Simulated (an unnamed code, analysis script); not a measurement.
# Energy of NiS against its magnetic moment

NiS (space group P6₃/mmc, No. 194), with a = 3.425 Å and c = 5.340 Å. The total spin moment was held at a series of values (the cell holds 8 atoms), computed with LDA in the unnamed code (a plane-wave cutoff of 420 eV and 13 × 13 × 7 k-points for the magnetic cell of 8 atoms). The second plot shows the slope dE/dM, which is the magnetic field needed to hold each moment (1 meV/μB is 17.3 T). Energies count from the state without a moment.

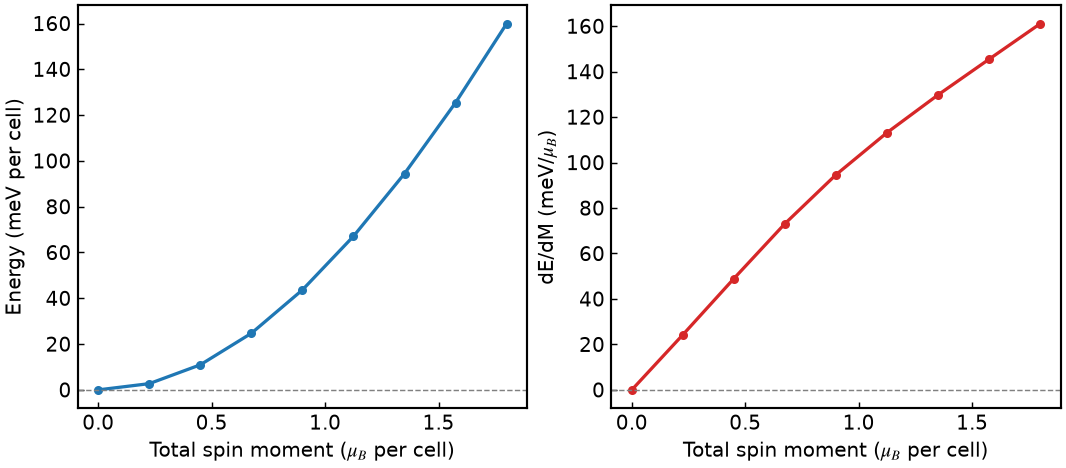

The energy is lowest without a moment, so the crystal doesn't turn ferromagnetic by itself at this level. A moment of 0.23 μB per cell costs 2.7 meV and takes a field of about 420 T to hold. Only uniform moments are compared here; antiferromagnetic orders would need separate runs.

Wall times in the study that this comes from, which may hold more runs than are used here (unnamed code, SCF, NiS, 8 atoms, k-mesh 13×13×7, cutoff 420 eV), on shared hosts:

| level | hardware | runs | wall time |
| --- | --- | --- | --- |
| LDA, spin-polarised | 4 threads of Arm Neoverse V2 | 1 | 88 s |
| LDA | 2 threads of Arm Neoverse V2 | 2 | 35 to 36 s each |
| LDA, spin-polarised | 2 threads of Arm Neoverse V2 | 12 | 2.4 to 3.9 min each |
